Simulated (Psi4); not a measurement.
# BHLYP/cc-pVDZ run of C4H6 (Bicyclo[1.1.0]butane)

Aim: the energy change on altering one bond length of C4H6 (Bicyclo[1.1.0]butane) at BHLYP/cc-pVDZ, from 2 runs. 

Program for the calculation: Psi4 1.11.

1 further run of the same task is left out (set aside as unsound or not needed).

**The experiment to reproduce.**

NIST CCCBDB quotes, for the gas: dipole moment 0.68 D.

The runs below are set against these values where they give the same quantity.

## (1) The molecule

C4H6 has 10 atoms, charge 0, and is taken as a singlet. SMILES: `C1C2CC12`. The shape is that of a PBE0-D4/def2-TZVP optimisation.

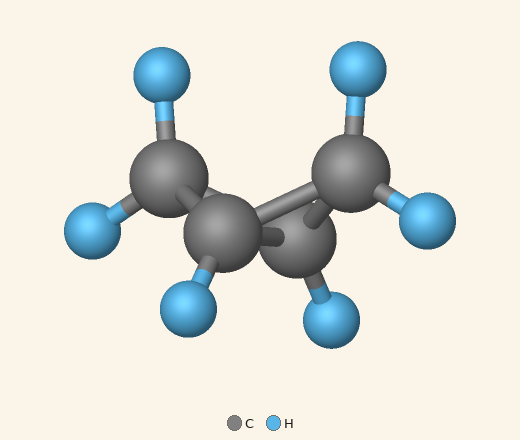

Viewed from a chosen angle; carbon grey, hydrogen blue.

## (2) Energy and forces at BHLYP/cc-pVDZ

Input file calc.py:

```python
import psi4

psi4.set_memory('2200 MB')
psi4.set_num_threads(1)
psi4.core.set_output_file('psi4.out', False)

m = psi4.geometry("""
C     -0.500360     0.926240    -0.506260
C     -0.480080    -0.553570    -0.339790
C      0.234320    -0.614330     0.965540
C      0.762290     0.222750    -0.147350
H     -0.581140     1.306650    -1.520300
H     -0.999060     1.537560     0.247130
H     -0.700790    -1.335320    -1.047900
H     -0.206710    -0.123920     1.834450
H      0.771970    -1.530770     1.190450
H      1.699560     0.164700    -0.675970
symmetry c1
""")

psi4.set_options({
    'basis': 'cc-pVDZ',
    'reference': 'rks',
    'puream': True,
    'e_convergence': 1e-09,
    'd_convergence': 1e-08,
    'scf_type': 'pk',
    'dft_radial_points': 99,
    'dft_spherical_points': 590,
})

result, w = psi4.gradient("bhhlyp", molecule=m, return_wfn=True)
psi4.oeprop(w, "MULLIKEN_CHARGES", "DIPOLE", "WIBERG_LOWDIN_INDICES", title="BHHLYP")
print('gradient / Eh bohr^-1')
print(result.np.round(6))
print(f'energy = {w.energy():.10f} Eh')
```

Run with:

```console
$ python calc.py
```

psi4.out (excerpt; [...] marks lines left out):

```text
[...]
  Running in c1 symmetry.
[...]
  Nuclear repulsion =  116.967317409874767
[...]
  Multiplicity = 1
[...]
  Nalpha       = 15
  Nbeta        = 15
[...]
    Number of basis functions: 86
[...]
   @RKS iter   1:  -155.65448622484746    1.43599e-01   6.82525e-03 ADIIS/DIIS
[...]
   @RKS iter  10:  -155.85113423301556   -7.95808e-13   2.29635e-09 DIIS
[...]
    Orbital Energies [Eh]
    ---------------------
    Doubly Occupied:
       1A    -10.603776     2A    -10.603692     3A    -10.601999
       4A    -10.601625     5A     -1.046644     6A     -0.786351
       7A     -0.661250     8A     -0.660170     9A     -0.591355
      10A     -0.497995    11A     -0.489768    12A     -0.428226
      13A     -0.381797    14A     -0.365891    15A     -0.294129
[...]
  @RKS Final Energy:  -155.85113423301556
   => Energetics <=
    Nuclear Repulsion Energy =            116.9673174098747666
    One-Electron Energy =                -439.4711219418016981
    Two-Electron Energy =                 179.0780131101080315
    DFT Exchange-Correlation Energy =     -12.4253428111966961
    Empirical Dispersion Energy =           0.0000000000000000
    VV10 Nonlocal Energy =                  0.0000000000000000
    Total Energy =                       -155.8511342330155571
[...]
  -Total Gradient:
     Atom            X                  Y                   Z
    ------   -----------------  -----------------  -----------------
       1        0.000573819390    -0.000848450948    -0.000240521248
       2        0.001267831686     0.001082931656     0.000506028788
       3        0.000176918346    -0.000011866507    -0.001043188487
       4       -0.001597650481    -0.000715765569     0.000051627813
       5        0.000058920423    -0.000301585732     0.000764280289
       6        0.000465433908    -0.000714930463    -0.000111065291
       7        0.000447637531     0.000853465458     0.000669210956
       8        0.000095556636     0.000062028345    -0.000851772438
       9       -0.000414583702     0.000688372411    -0.000182112153
      10       -0.001073771587    -0.000094329090     0.000437319387
[...]
 Multipole Moments:
 ------------------------------------------------------------------------------------
     Multipole            Electronic (a.u.)      Nuclear  (a.u.)        Total (a.u.)
 ------------------------------------------------------------------------------------
 L = 1.  Multiply by 2.5417464519 to convert [e a0] to [Debye]
 Dipole X            :          0.1586796           -0.0336571            0.1250225
 Dipole Y            :         -0.1859698            0.0393520           -0.1466178
 Dipole Z            :         -0.2738653            0.0579894           -0.2158759
 Magnitude           :                                                    0.2893610
[...]
  Mulliken Charges: (a.u.)
   Center  Symbol    Alpha    Beta     Spin     Total
       1     C     2.96640  2.96640  0.00000  0.06719
       2     C     3.05972  3.05972  0.00000 -0.11945
       3     C     2.96640  2.96640  0.00000  0.06720
       4     C     3.05974  3.05974  0.00000 -0.11948
       5     H     0.48677  0.48677  0.00000  0.02646
       6     H     0.49037  0.49037  0.00000  0.01927
       7     H     0.49672  0.49672  0.00000  0.00655
       8     H     0.49037  0.49037  0.00000  0.01927
       9     H     0.48677  0.48677  0.00000  0.02646
      10     H     0.49673  0.49673  0.00000  0.00654
[...]
```

On the terminal:

```text
gradient / Eh bohr^-1
[[ 5.740e-04 -8.480e-04 -2.410e-04]
 [ 1.268e-03  1.083e-03  5.060e-04]
 [ 1.770e-04 -1.200e-05 -1.043e-03]
 [-1.598e-03 -7.160e-04  5.200e-05]
 [ 5.900e-05 -3.020e-04  7.640e-04]
 [ 4.650e-04 -7.150e-04 -1.110e-04]
 [ 4.480e-04  8.530e-04  6.690e-04]
 [ 9.600e-05  6.200e-05 -8.520e-04]
 [-4.150e-04  6.880e-04 -1.820e-04]
 [-1.074e-03 -9.400e-05  4.370e-04]]
energy = -155.8511342330 Eh
```

It took 31 s on 1 thread of Intel Xeon Platinum 8375C at 2.90GHz (Ice Lake), shared host; peak memory 1 GiB.

## (3) The distorted shape

Input file calc.in:

```
memory 2.2 GB

molecule m {
  C     -0.82342170     1.17524146     0.57631734
  C     -0.78509806    -1.62119415     0.89090004
  C      0.56492229    -1.73601391     3.35761625
  C      1.56264099    -0.15416197     1.25455894
  H     -1.09819544     2.46921064    -2.87295063
  H     -1.76582812     2.33046884     2.00001810
  H     -1.20217951    -3.09848755    -0.44723392
  H     -0.26850363    -0.80927332     4.99961817
  H      1.58093354    -3.46783452     3.78263455
  H      3.33382459    -0.26386057     0.25561191
  units bohr
  symmetry c1
}

set globals {
  basis cc-pVDZ
  puream true
  e_convergence 1e-09
  d_convergence 1e-08
  scf_type pk
  dft_radial_points 99
  dft_spherical_points 590
}

e_tot, wfn = gradient('bhhlyp', return_wfn=True)
print_variables()
```

Run with:

```console
$ psi4 -i calc.in -o calc.out -n 1
```

calc.out (excerpt; [...] marks lines left out):

```text
[...]
  Running in c1 symmetry.
[...]
  Nuclear repulsion =  114.547082878054240
[...]
  Multiplicity = 1
[...]
  Nalpha       = 15
  Nbeta        = 15
[...]
    Number of basis functions: 86
[...]
   @RKS iter   1:  -155.42555771866438    1.07819e-01   7.62648e-03 ADIIS/DIIS
[...]
   @RKS iter  12:  -155.71378090809955   -3.29692e-12   2.63434e-09 DIIS
[...]
  @RKS Final Energy:  -155.71378090809955
   => Energetics <=
    Nuclear Repulsion Energy =            114.5470828780542405
    One-Electron Energy =                -434.2663403873413586
    Two-Electron Energy =                 176.3353538516316235
    DFT Exchange-Correlation Energy =     -12.3298772504440741
    Empirical Dispersion Energy =           0.0000000000000000
    VV10 Nonlocal Energy =                  0.0000000000000000
    Total Energy =                       -155.7137809080995510
[...]
 Multipole Moments:
 ------------------------------------------------------------------------------------
     Multipole            Electronic (a.u.)      Nuclear  (a.u.)        Total (a.u.)
 ------------------------------------------------------------------------------------
 L = 1.  Multiply by 2.5417464519 to convert [e a0] to [Debye]
 Dipole X            :          0.3133140           -0.0874619            0.2258520
 Dipole Y            :         -0.7098482            0.2927310           -0.4171172
 Dipole Z            :          0.8420730           -0.6174297            0.2246433
 Magnitude           :                                                    0.5248433
[...]
  -Total Gradient:
     Atom            X                  Y                   Z
    ------   -----------------  -----------------  -----------------
       1       -0.003931604109    -0.004086681410     0.041929445397
       2        0.008531882441     0.000812235465     0.012418702206
       3        0.004569208151    -0.007149285345    -0.000613436528
       4       -0.006974700940    -0.008883204545     0.010000800382
       5       -0.006190254178     0.029039980309    -0.077282641809
       6        0.004661767559    -0.010766493687     0.013348891589
       7        0.001594286781     0.000635909595    -0.000059824818
       8       -0.000253659525     0.000644653346    -0.000948093709
       9       -0.000810738060     0.000858342071     0.001693770380
      10       -0.001196172438    -0.001105333585    -0.000488202532
[...]
```

Run time: 33 s. Hardware: 1 thread of Intel Xeon Platinum 8375C at 2.90GHz (Ice Lake), shared host; peak memory 1 GiB.

## (4) Summary of results

Level: BHLYP/cc-pVDZ.

| quantity | value |
| --- | --- |
| first shape: total energy | -155.85113 Eh |
| first shape: dipole moment | 0.74 D |
| first shape: HOMO energy | -8.00 eV |
| first shape: LUMO energy | 3.00 eV |
| first shape: HOMO–LUMO gap | 11.00 eV |
| first shape: largest force on an atom | 0.090 eV/Å |
| distorted shape: total energy | -155.71378 Eh |
| distorted shape: dipole moment | 1.33 D |
| distorted shape: HOMO energy | -8.17 eV |
| distorted shape: LUMO energy | -0.57 eV |
| distorted shape: HOMO–LUMO gap | 7.60 eV |
| distorted shape: largest force on an atom | 4.257 eV/Å |
| energy change with the C1–H5 bond stretched from 1.086 to 1.955 Å | 3.738 eV |

In words: With the C1–H5 bond stretched from 1.086 to 1.955 Å the energy rises by 3.74 eV (86 kcal/mol). The first shape isn't relaxed at this level, so the change isn't measured from a minimum. A restricted reference can't describe the breaking bond well at this length. Experiment gives 0.68 D for the dipole moment (NIST CCCBDB), so the computed value is 0.06 D (8 %) too high.
